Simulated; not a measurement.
Input

```
crystal:
  lattice:
    - [3.184541456, 0.0, 0.0]
    - [-1.592270728, 2.7578938003, 0.0]
    - [0.0, 0.0, 21.67053472]
  atoms:
    - { symbol: Mo, position: [0.3333333333, 0.6666666667, 0.85116023] }
    - { symbol: Mo, position: [0.6666666667, 0.3333333333, 0.14883977] }
    - { symbol: S, position: [0.6666666667, 0.3333333333, 0.77962539] }
    - { symbol: S, position: [0.3333333333, 0.6666666667, 0.077251] }
    - { symbol: S, position: [0.6666666667, 0.3333333333, 0.922749] }
    - { symbol: S, position: [0.3333333333, 0.6666666667, 0.22037461] }
hamiltonian:
  xc: pbesol
  pseudopotentials: { kind: paw }
kpoints:
  mp_grid: { grid: [10, 10, 2] }
scf:
  occupations: { method: fermi_dirac, width: 0.05 }
output:
  forces: true
  stress: true
  eigenvalues: true
  write_density: true
  write_potential: true
  elf: true
  volumetric_format: npy
relax:
  f_tol: 0.01
  max_steps: 40
  cell: { stress_tol: 0.05 }
```

Run with:

```sh
dft run input.yaml --threads 2 --pin off --max-ram 5632MiB --backend cpu --events-out ev --progress --plain --runs-dir out
```

Below, planes, directions and counts refer to the conventional cell (a = 3.14 Å, b = 3.14 Å, c = 21.57 Å, α = 90.00°, β = 90.00°, γ = 120.00°).

The fields are those of the run's last geometry, not of the input's.

Space group P-3m1; a structure from a database of computed crystals, not necessarily the ambient phase.

Theory: Kohn-Sham DFT of a periodic cell, PBEsol, built-in PAW.

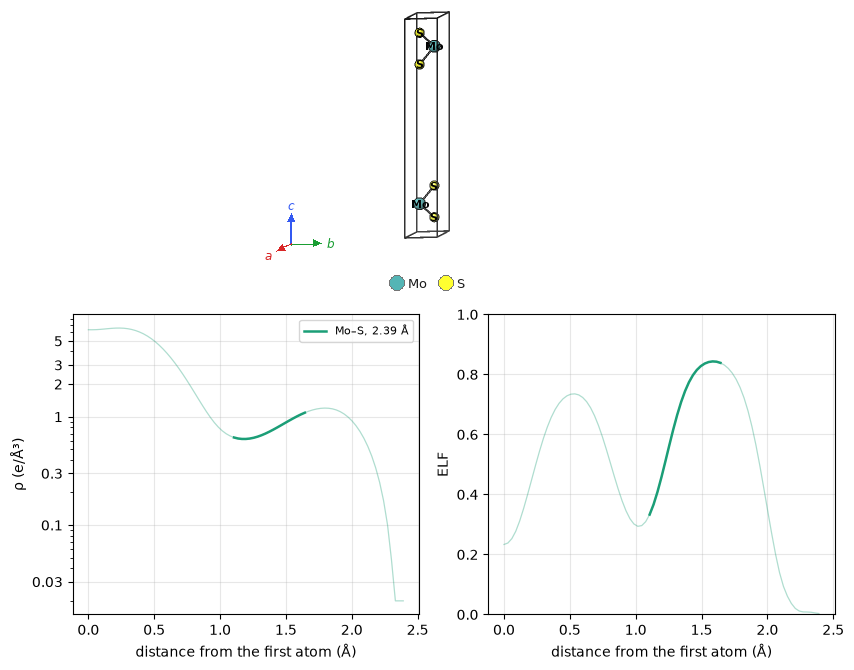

MoS$_{2}$. Valence pseudo-density and electron localisation function along straight lines between neighbouring atoms. Thin, pale parts lie inside the atomic spheres. The structure is drawn too.

Core electrons are frozen (PAW), and the valence fields are smoothed inside the atomic spheres.

What can be read from the curves?

Mo–S (2.39 Å): ρ is about 0.62 e/Å³ halfway; the ELF peaks at about 0.85 in the valence shell of S, 0.8 Å from its nucleus, and is about 0.45 at the midpoint.
